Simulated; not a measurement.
**AlPt (Pm-3m): phonons up a ladder of methods**

Which level is worth its cost for the vibrations of AlPt (Pm-3m)?

Method: DFT PBEsol, scalar-relativistic, plane waves, PAW, in the first sound run; inputs show where later runs differ.

## 1. Set-up

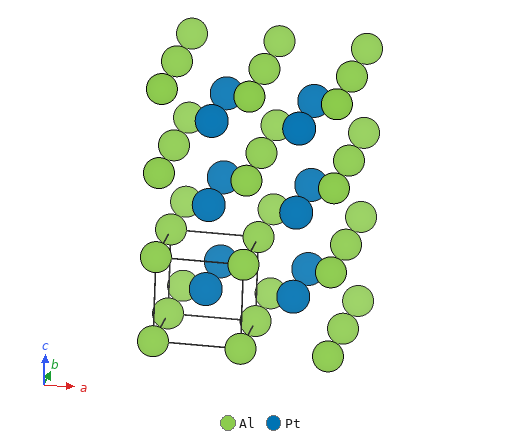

The cell as given, slightly off an axis (aluminium green, platinum blue). 2×2×3 cells are drawn. Some periodic images of atoms are drawn too.

Structure file:

```cif
data_structure
_symmetry_space_group_name_H-M 'P 1'
_symmetry_Int_Tables_number 1
_cell_length_a 3.0915
_cell_length_b 3.0915
_cell_length_c 3.0915
_cell_angle_alpha 90.000
_cell_angle_beta 90.000
_cell_angle_gamma 90.000
_cell_volume 29.55
loop_
_atom_site_label
_atom_site_type_symbol
_atom_site_fract_x
_atom_site_fract_y
_atom_site_fract_z
_atom_site_occupancy
Al1 Al 0.00000 0.00000 0.00000 1
Pt2 Pt 0.50000 0.50000 0.50000 1
```

## 2. Bringing the structure to rest

Harmonic phonons are second derivatives at a point where the forces vanish, and they are wanted at zero stress, so atoms and cell are relaxed first.

Input file input.yaml:

```yaml
crystal:
  lattice:
    - [3.091546, 0.0, 0.0]
    - [0.0, 3.091546, 0.0]
    - [0.0, 0.0, 3.091546]
  atoms:
    - { symbol: Al, position: [0.0, 0.0, 0.0] }
    - { symbol: Pt, position: [0.5, 0.5, 0.5] }
kpoints:
  mp_grid: { grid: [12, 12, 12] }
hamiltonian:
  xc: pbesol
scf:
  occupations: { method: gaussian, width: 0.1 }
output:
  forces: true
  stress: true
  eigenvalues: true
  write_density: true
  write_potential: true
  elf: true
  volumetric_format: npy
relax:
  adjacent_minimum: "off"
  f_tol: 0.005
  max_steps: 80
  cell: { stress_tol: 0.05 }
```

The run is started by

```console
$ dft run input.yaml --threads 4 --pin off --max-ram 7168MiB --backend cpu --events-out ev --progress --plain --runs-dir out
```

Numbers of over 12 decimals in the logs are rounded to 6 here.

The program printed:

```text
Engine: dft, x86_64-unknown-linux-gnu
Pseudopotentials: kind: paw
Pseudopotential: Al, paw, valence charge 3, recommended cutoff 420 eV (normal), Al.paw
Pseudopotential: Pt, paw, valence charge 18, recommended cutoff 420 eV (normal), Pt.paw
Functional definition: PBEsol
  exchange = pbesol_x
  correlation = pbesol_c
Crystal: 2 atoms, lattice volume = 29.548 Å³
Basis set: ecut = 420 eV, 587 PW (Γ), exchange–correlation on 48×48×48 points (8 copies of the dense FFT grid, shifted against one another)
Bands: 15, of which v1, the nominal top of the filled ones, is band 11 counted from 1 (10 counted from 0)
Symmetry: 48 space group operations
Space group: Pm-3m (ITA 221), of the structure as read, at distance tolerance 3.1e-5 Å
k-points: 84 of 1728
Non-local potential: Al, projectors of the file, l = 0: 2, l = 1: 2, l = 2: 1
Non-local potential: Pt, projectors of the file, l = 0: 3, l = 1: 2, l = 2: 2, l = 3: 1
PAW form: soft (Blöchl's): semilocal exchange-correlation on the pseudo side does not see the compensation charge
PAW frozen core: Al, regenerated for the run's functional, and the local potential with it (the file was generated under x = pbe(κ = 0.804, μ = 0.219515), c = pbe(β = 0.066725))
PAW frozen core: Pt, regenerated for the run's functional, and the local potential with it (the file was generated under x = pbe(κ = 0.804, μ = 0.219515), c = pbe(β = 0.066725))
PAW one-centre angular grid: Al, 110 points (default); XC on 64 Gauss nodes
PAW one-centre angular grid: Pt, 590 points (default); XC on 64 Gauss nodes
Initial density: superposition of atomic densities (neutral atoms: chi_scale 0, normalization atom), corrected by the library's trained network
Initial wavefunctions: pseudopotential atomic-orbital guess
Functional: x = pbesol(κ = 0.804, μ = 0.123457), c = pbesol(β = 0.046)
SCF iter   1: F=—  HF=-12910.221293 eV  |F-HF|=—  |Δ(HF+E_count)|=         —  Δρ=2.84e-3  dr2=1.38e-3  ethr=1.77e-3  ⟨swp⟩=5.0  Hψ=6133  notcnv=0
preconditioner: auto → none  [insulator: Δε(μ)=0.117 eV  Ē_g=10.238 eV  σ=0.100 eV  W_gap=0.56  n_scr=6 (ndim 8)  ℏωp=24.6 eV  f_vac=0.000  D(μ)=0.62/eV (n_scr^D=0)  ε∞_Penn≈6.8]
SCF iter   2: F=—  HF=-12910.221748 eV  |F-HF|=—  |Δ(HF+E_count)|=   4.55e-4  Δρ=1.19e-3  dr2=1.79e-4  ethr=6.58e-6  ⟨swp⟩=2.1  Hψ=2493  notcnv=0
SCF iter   3: F=—  HF=-12910.221729 eV  |F-HF|=—  |Δ(HF+E_count)|=   1.85e-5  Δρ=2.40e-4  dr2=6.18e-6  ethr=8.52e-7  ⟨swp⟩=2.0  Hψ=1590  notcnv=0
SCF iter   4: F=—  HF=-12910.221708 eV  |F-HF|=—  |Δ(HF+E_count)|=   2.09e-5  Δρ=3.00e-5  dr2=5.23e-8  ethr=2.94e-8  ⟨swp⟩=2.7  Hψ=2010  notcnv=0
iter 5 did not close the SCF: its close was put off for the readings that it lacked (scf_convergence_deferred on its scf_iter line)
SCF iter   5: F=-12910.221709 eV  HF=-12910.221709 eV  |F-HF|=3.82e-11  |Δ(HF+E_count)|=   8.43e-8  Δρ=1.86e-6  dr2=4.11e-10  ethr=2.49e-10  ⟨swp⟩=2.1  Hψ=1884  notcnv=0
SCF iter   6: F=-12910.221709 eV  HF=-12910.221709 eV  |F-HF|=1.82e-12  |Δ(HF+E_count)|=  2.73e-11  Δρ=2.47e-7  dr2=4.95e-12  ethr=1.96e-12  ⟨swp⟩=4.4  Hψ=5765  notcnv=0
SCF 1 converged in 6 iterations: F = -12910.221709 eV  dr2 = 4.95e-12
  greatest PAW one-centre occupation: 1.000 electrons in one spin orbital (limit 2), on the Pt atom at site 1 (counted from 0), in its partial waves of l = 0
relax step   1: F+E_penalty+E_count = -12910.22170854 eV  Δ(F+E_penalty+E_count) = +0.000e0 eV  max|allowed force component| = 8.350e-29 eV/Å  Δτ_max = 0.0000 Å  P = -5.710 GPa  Ω = 29.548 Å³  (6 SCF iters, accepted)
Crystal: 2 atoms, lattice volume = 28.037 Å³
Basis set: ecut = 420 eV, 515 PW (Γ), exchange–correlation on 48×48×48 points (8 copies of the dense FFT grid, shifted against one another)
Initial density: handed on by an earlier stage of this run
Initial wavefunctions: those handed on with the density
iter 1 solved again at ethr=6.24e-5 eV; its pass at ethr=3.10e-3 eV (dr2=1.31e-2 eV) is discarded
SCF iter   1: F=—  HF=-12910.233124 eV  |F-HF|=—  |Δ(HF+E_count)|=         —  Δρ=5.74e-3  dr2=1.32e-2  ethr=6.24e-5  ⟨swp⟩=1.0  Hψ=7715  notcnv=0
preconditioner: auto → none  [metal: Δε(μ)=0.051 eV  Ē_g=10.666 eV  σ=0.100 eV  W_gap=0.27  n_scr=6 (ndim 8)  ℏωp=25.3 eV  f_vac=0.000  D(μ)=0.58/eV (n_scr^D=0)]
SCF iter   2: F=—  HF=-12910.229701 eV  |F-HF|=—  |Δ(HF+E_count)|=   3.42e-3  Δρ=2.08e-3  dr2=1.22e-3  ethr=6.24e-5  ⟨swp⟩=2.1  Hψ=1677  notcnv=0
SCF iter   3: F=—  HF=-12910.229264 eV  |F-HF|=—  |Δ(HF+E_count)|=   4.37e-4  Δρ=3.57e-4  dr2=3.44e-5  ethr=5.80e-6  ⟨swp⟩=2.2  Hψ=1690  notcnv=0
SCF iter   4: F=—  HF=-12910.229239 eV  |F-HF|=—  |Δ(HF+E_count)|=   2.47e-5  Δρ=3.98e-5  dr2=1.29e-7  ethr=1.64e-7  ⟨swp⟩=2.3  Hψ=1753  notcnv=0
iter 5 did not close the SCF: its close was put off for the readings that it lacked (scf_convergence_deferred on its scf_iter line)
SCF iter   5: F=-12910.229239 eV  HF=-12910.229239 eV  |F-HF|=2.18e-11  |Δ(HF+E_count)|=   1.16e-7  Δρ=1.18e-6  dr2=8.80e-11  ethr=6.13e-10  ⟨swp⟩=2.1  Hψ=1804  notcnv=0
SCF iter   6: F=-12910.229239 eV  HF=-12910.229239 eV  |F-HF|=7.28e-12  |Δ(HF+E_count)|=  5.46e-12  Δρ=1.49e-7  dr2=4.39e-12  ethr=1.00e-12  ⟨swp⟩=3.9  Hψ=5563  notcnv=0
SCF 2 converged in 6 iterations: F = -12910.229239 eV  dr2 = 4.39e-12
relax step   2: F+E_penalty+E_count = -12910.22923930 eV  Δ(F+E_penalty+E_count) = -7.531e-3 eV  max|allowed force component| = 9.039e-30 eV/Å  Δτ_max = 0.0000 Å  P = +4.748 GPa  Ω = 28.037 Å³  energy of the carried Pulay correction = +5.414e-4 eV  (6 SCF iters, dr2 threshold 2.00e-7 eV, accepted)
Crystal: 2 atoms, lattice volume = 28.703 Å³
iter 1 solved again at ethr=1.17e-5 eV; its pass at ethr=3.10e-3 eV (dr2=2.46e-3 eV) is discarded
SCF iter   1: F=—  HF=-12910.238947 eV  |F-HF|=—  |Δ(HF+E_count)|=         —  Δρ=2.57e-3  dr2=2.77e-3  ethr=1.17e-5  ⟨swp⟩=1.3  Hψ=7726  notcnv=0
preconditioner: auto → none  [insulator: Δε(μ)=0.114 eV  Ē_g=10.516 eV  σ=0.100 eV  W_gap=0.53  n_scr=6 (ndim 8)  ℏωp=25.0 eV  f_vac=0.000  D(μ)=0.58/eV (n_scr^D=0)  ε∞_Penn≈6.6]
SCF iter   2: F=—  HF=-12910.238236 eV  |F-HF|=—  |Δ(HF+E_count)|=   7.11e-4  Δρ=9.44e-4  dr2=2.59e-4  ethr=1.17e-5  ⟨swp⟩=2.2  Hψ=1655  notcnv=0
SCF iter   3: F=—  HF=-12910.238141 eV  |F-HF|=—  |Δ(HF+E_count)|=   9.42e-5  Δρ=1.58e-4  dr2=7.24e-6  ethr=1.24e-6  ⟨swp⟩=2.1  Hψ=1682  notcnv=0
SCF iter   4: F=—  HF=-12910.238124 eV  |F-HF|=—  |Δ(HF+E_count)|=   1.77e-5  Δρ=1.90e-5  dr2=3.18e-8  ethr=3.45e-8  ⟨swp⟩=2.3  Hψ=1751  notcnv=0
iter 5 did not close the SCF: its close was put off for the readings that it lacked (scf_convergence_deferred on its scf_iter line)
SCF iter   5: F=-12910.238124 eV  HF=-12910.238124 eV  |F-HF|=2.18e-11  |Δ(HF+E_count)|=   2.35e-8  Δρ=5.53e-7  dr2=4.65e-11  ethr=1.51e-10  ⟨swp⟩=2.3  Hψ=1941  notcnv=0
SCF iter   6: F=-12910.238124 eV  HF=-12910.238124 eV  |F-HF|=1.82e-12  |Δ(HF+E_count)|=  5.46e-12  Δρ=7.05e-8  dr2=1.09e-12  ethr=1.00e-12  ⟨swp⟩=3.9  Hψ=5204  notcnv=0
SCF 3 converged in 6 iterations: F = -12910.238124 eV  dr2 = 1.09e-12
relax step   3: F+E_penalty+E_count = -12910.23812373 eV  Δ(F+E_penalty+E_count) = -8.884e-3 eV  max|allowed force component| = 7.330e-30 eV/Å  Δτ_max = 0.0000 Å  P = -0.251 GPa  Ω = 28.703 Å³  energy of the carried Pulay correction = +2.991e-4 eV  (6 SCF iters, dr2 threshold 2.00e-7 eV, accepted)
[...]
relax step   4: F+E_penalty+E_count = -12910.23816441 eV  Δ(F+E_penalty+E_count) = -4.068e-5 eV  max|allowed force component| = 5.154e-29 eV/Å  Δτ_max = 0.0000 Å  P = -0.002 GPa  Ω = 28.668 Å³  energy of the carried Pulay correction = +3.119e-4 eV  (6 SCF iters, dr2 threshold 1.58e-7 eV, accepted)
Initial wavefunctions: pseudopotential atomic-orbital guess (no wavefunctions were taken with the density)
iter 1 solved again at ethr=3.66e-9 eV; its pass at ethr=3.10e-3 eV (dr2=7.68e-7 eV) is discarded
SCF iter   1: F=—  HF=-12910.237892 eV  |F-HF|=—  |Δ(HF+E_count)|=         —  Δρ=5.71e-5  dr2=1.52e-7  ethr=3.66e-9  ⟨swp⟩=4.1  Hψ=10222  notcnv=0
preconditioner: auto → none  [metal: Δε(μ)=0.107 eV  Ē_g=10.506 eV  σ=0.100 eV  W_gap=0.50  n_scr=6 (ndim 8)  ℏωp=25.0 eV  f_vac=0.000  D(μ)=0.58/eV (n_scr^D=0)]
SCF iter   2: F=—  HF=-12910.237874 eV  |F-HF|=—  |Δ(HF+E_count)|=   1.82e-5  Δρ=2.63e-5  dr2=2.77e-8  ethr=7.25e-10  ⟨swp⟩=2.4  Hψ=2140  notcnv=0
SCF iter   3: F=—  HF=-12910.237874 eV  |F-HF|=—  |Δ(HF+E_count)|=   1.25e-8  Δρ=3.69e-6  dr2=6.92e-10  ethr=1.32e-10  ⟨swp⟩=3.0  Hψ=1829  notcnv=0
SCF iter   4: F=—  HF=-12910.237874 eV  |F-HF|=—  |Δ(HF+E_count)|=  5.80e-10  Δρ=6.13e-7  dr2=2.27e-11  ethr=3.30e-12  ⟨swp⟩=2.6  Hψ=2129  notcnv=0
iter 5 did not close the SCF: its close was put off for the readings that it lacked (scf_convergence_deferred on its scf_iter line)
SCF iter   5: F=-12910.237874 eV  HF=-12910.237874 eV  |F-HF|=0.00e0  |Δ(HF+E_count)|=  1.82e-11  Δρ=3.11e-8  dr2=8.52e-14  ethr=1.00e-12  ⟨swp⟩=1.0  Hψ=1260  notcnv=0
SCF iter   6: F=-12910.237874 eV  HF=-12910.237874 eV  |F-HF|=3.64e-12  |Δ(HF+E_count)|=  3.64e-12  Δρ=6.94e-9  dr2=4.25e-15  ethr=1.00e-12  ⟨swp⟩=3.0  Hψ=4385  notcnv=0
SCF 5 converged in 6 iterations: F = -12910.237874 eV  dr2 = 4.25e-15
relax step   5: F+E_penalty+E_count = -12910.23787374 eV  Δ(F+E_penalty+E_count) = +2.907e-4 eV  max|allowed force component| = 3.392e-29 eV/Å  Δτ_max = 0.0000 Å  P = -0.007 GPa  Ω = 28.668 Å³  stress off target by 6.71e-3 GPa  SCF on the basis re-selected at this cell (its energy is not comparable with the rows above)  (6 SCF iters)
basis re-selected at this cell: Δ(F+E_penalty+E_count) = +2.907e-4 eV, ΔP = -0.005 GPa vs the last step (what re-selecting the basis moved, of the pressure what is left beyond the Pulay correction that the steps carried, after the strain that the cell walked since its last selection, with what the two solves' SCF thresholds leave and, on support functions, any second-order correction that the steps lacked; it is no m [...]
SCF converged after 6 iterations
Free energy (F): -12910.237874 eV
Harris-Foulkes:  -12910.237874 eV  (|F-HF|=3.64e-12)
Internal energy: -12910.234951 eV  (E = F + TS)
E sigma→0 (E₀):  -12910.236413 eV
Entropy (-TS):   -0.002922 eV (-1.461 meV/atom)
Fermi energy:    17.462080 eV
--- Per-component energies (eV) ---
  E_band       = -211.342369
  E_kinetic    = 666.038031
  E_local      = -2118.202787  (includes V_loc(G=0)·N_el)
  E_nonlocal   = 212.039323
  E_hartree    = 829.498363
  E_xc         = -302.064500
  E_vxc        = -334.664426  (∫ρ·V_xc dr)
  E_paw        = -9771.446115  (= ΣΔE_a)
  E_vpaw       = -295.549424  (= ΣTr[D̂ρ^β])
  E_aug_tail   = 0.000187  (compensation charges beyond the density's cutoff)
  E_ewald      = -2426.403574
  E_core_change = 0.306120  (= ΣΔE_core)
  E_smearing   = -0.002922  (= −TS)
  E_closure    = 0.000000  (closes the sum)
  Σ components = -12910.237874   (vs F -12910.237874, Δ=0.00e0)
--- Forces (eV/Å), atoms counted from 1 ---
  atom   1  Al    -0.00000000     0.00000000    -0.00000000
  atom   2  Pt     0.00000000     0.00000000     0.00000000
  max |Σ_I F_I| component: 6.68e-29 eV/Å
--- Stress (GPa, compression-positive) ---
       -0.006705       0.000000      -0.000000
        0.000000      -0.006705      -0.000000
       -0.000000      -0.000000      -0.006705
  P = ⅓ Tr σ = -0.0067 GPa (-0.067 kbar)
--- Band table (eV; the first three rows and the last of 84) ---
  k-point 0: bands = [... 7 lower, 14.7410, 14.7410, 14.7410, 21.3466, 21.3466, 21.3466, 26.5504, 26.5504]
  k-point 1: bands = [... 7 lower, 14.6103, 14.6103, 14.7545, 20.5984, 21.5848, 21.5848, 26.2934, 26.8698]
  k-point 2: bands = [... 7 lower, 14.2854, 14.2854, 14.7916, 19.1663, 22.2314, 22.2314, 25.6473, 27.1205]
  k-point 83: bands = [... 7 lower, 16.1052, 16.1052, 18.1701, 19.1738, 19.1738, 19.1738, 22.4361, 23.6452]
--- Relaxed structure (4 steps of the walk, 4 accepted, 1 SCFs on fresh bases) ---
  F+E_penalty+E_count = -12910.23787374 eV   max|allowed force component| = 3.392e-29 eV/Å   (the final SCF, on the basis selected at the relaxed cell)
  cell:  # Å, volume = 28.6678 Å³
    - [3.060541, 0, 0]
    - [0, 3.060541, 0]
    - [0, 0, 3.060541]
  atoms:
    - { symbol: Al, position: [0, 0, 0] }
    - { symbol: Pt, position: [0.500000, 0.500000, 0.500000] }
```

It took 4.6 s on 4 threads of Intel Xeon Platinum 8488C (Sapphire Rapids), shared host; peak memory 0.4 GiB; 12 s of CPU time.

The steps of the relaxation:

```tsv
step	energy less that of the first step (eV)	largest force component (eV/Å)	pressure (GPa)	volume (Å³)
1	0.0000	0.0000	-5.71	29.55
2	-0.0075	0.0000	4.75	28.04
3	-0.0164	0.0000	-0.25	28.70
4	-0.0165	0.0000	0.00	28.67
5*	-0.0162	0.0000	-0.01	28.67
```

Relaxation steps marked * repeat the geometry before them on a plane-wave basis chosen anew for their cell, so energy and pressure can jump there.

Forces are held to the 48 operations that the run works with; a distortion that breaks them can't arise in this run.

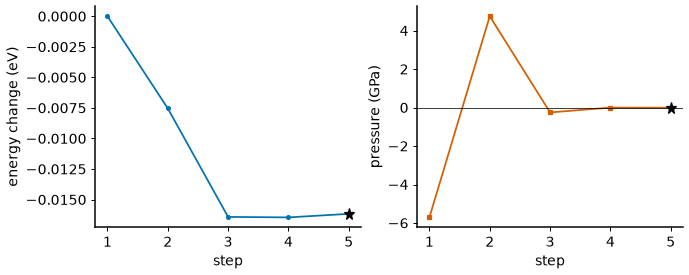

Energy and pressure along the relaxation. Stars mark steps on a basis chosen anew.

```tsv
conventional cell, symmetrised	before	after	change
a (Å)	3.092	3.061	-1.0 %
b (Å)	3.092	3.061	-1.0 %
c (Å)	3.092	3.061	-1.0 %
volume (Å³/atom)	14.77	14.33	-3.0 %
```

The relaxed structure:

```xyz
2
Lattice="3.0605 0.0000 0.0000 0.0000 3.0605 0.0000 0.0000 0.0000 3.0605" Properties=species:S:1:pos:R:3 pbc="T T T"
Al    0.0000    0.0000    0.0000
Pt    1.5303    1.5303    1.5303
```

Numbers from this step:

| Quantity | Value |
| --- | --- |
| pressure | -0.006705 GPa |
| volume per atom | 14.33 Å³ |
| gap on the k-mesh | 0 eV |

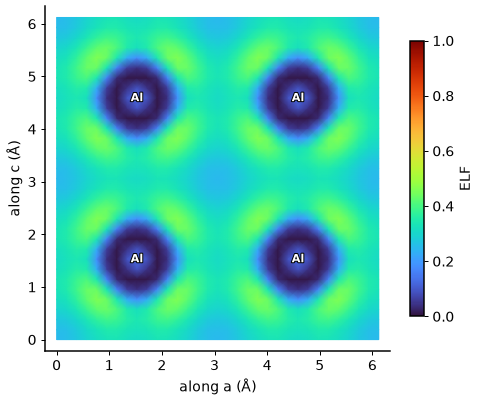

ELF in the ac plane at fractional y = 0.000, with atoms of Al within 0.2 Å of it. It is the smooth field of the valence electrons, not physical close to the nuclei. The map starts off the cell's origin, so that atoms lie inside it.

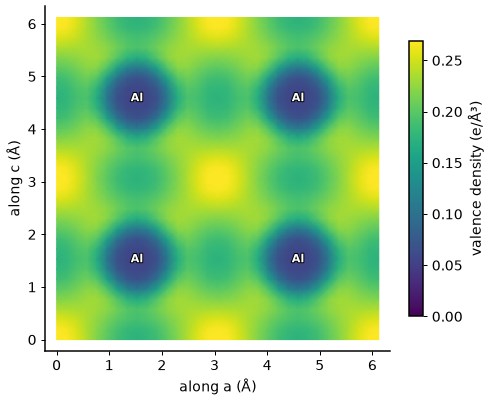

Valence density in the ac plane at fractional y = 0.000, with atoms of Al within 0.2 Å of it. It is the smooth field of the valence electrons, not physical close to the nuclei. The map starts off the cell's origin, so that atoms lie inside it.

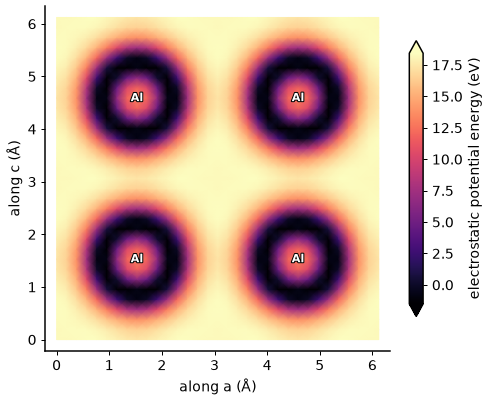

Electrostatic potential energy in the ac plane at fractional y = 0.000, with atoms of Al within 0.2 Å of it. With pseudopotentials it is smooth inside the atoms' cores, unlike the true potential. The map starts off the cell's origin, so that atoms lie inside it.

In this step the volume went from 14.77 to 14.33 Å³/atom.

## 3. Tight relaxation

Phonons need a cell at rest on their own settings, so the relaxation is repeated with tight tolerances on forces and stress, using the mesh and the filling of the phonon run that follows.

Input file input.yaml:

```yaml
crystal:
  lattice:
    - [3.0605407501, 0.0, 0.0]
    - [0.0, 3.0605407501, 0.0]
    - [0.0, 0.0, 3.0605407501]
  atoms:
    - { symbol: Al, position: [0.0, 0.0, 0.0] }
    - { symbol: Pt, position: [0.5, 0.5, 0.5] }
kpoints:
  mp_grid: { grid: [12, 12, 12] }
hamiltonian:
  xc: pbesol
scf:
  occupations: { method: methfessel_paxton, width: 0.15 }
output:
  forces: true
  stress: true
  eigenvalues: true
relax:
  adjacent_minimum: "off"
  f_tol: 0.001
  max_steps: 60
  cell: { stress_tol: 0.01 }
```

The program printed:

```text
[...]
Crystal: 2 atoms, lattice volume = 28.668 Å³
Basis set: ecut = 420 eV, 587 PW (Γ), exchange–correlation on 48×48×48 points (8 copies of the dense FFT grid, shifted against one another)
Bands: 15, of which v1, the nominal top of the filled ones, is band 11 counted from 1 (10 counted from 0)
Symmetry: 48 space group operations
[...]
k-points: 84 of 1728
[...]
k-point 83: bands = [... 7 lower, 16.1060, 16.1060, 18.1698, 19.1739, 19.1739, 19.1739, 22.4364, 23.6454]
--- Relaxed structure (1 steps of the walk, 1 accepted, 1 SCFs on fresh bases) ---
[...]
cell:  # Å, volume = 28.6678 Å³
    - [3.0605407501, 0.0, 0.0]
    - [0.0, 3.0605407501, 0.0]
    - [0.0, 0.0, 3.0605407501]
  atoms:
    - { symbol: Al, position: [0.0, 0.0, 0.0] }
    - { symbol: Pt, position: [0.5, 0.5, 0.5] }
[key lines of the parts left out:]
SCF converged after 4 iterations
Free energy (F): -12910.236372 eV
Fermi energy:    17.461102 eV
P = ⅓ Tr σ = -0.0061 GPa (-0.061 kbar)
```

It took 1.8 s on 4 threads; peak memory 0.38 GiB.

Little changed from the start: no atom moved by 0.005 Å and no cell edge by 0.1 %.

Numbers from this step:

| Quantity | Value |
| --- | --- |
| pressure | -0.006127 GPa |

The forces vanish by symmetry and the pressure is -0.006 GPa, within the tolerances set. The cell now holds 14.33 Å³/atom.

(Continued in part 2 of 2.)

[Logs are printed without paths, hosts, clocks, repeated set-up lines and the standing remarks that a program may print on its own settings, such as how far it seeks lower states.]

[Hosts, paths, dates, database ids (printed as entryN), source tags and the programs' standing remarks are cut or masked in the printed files.]
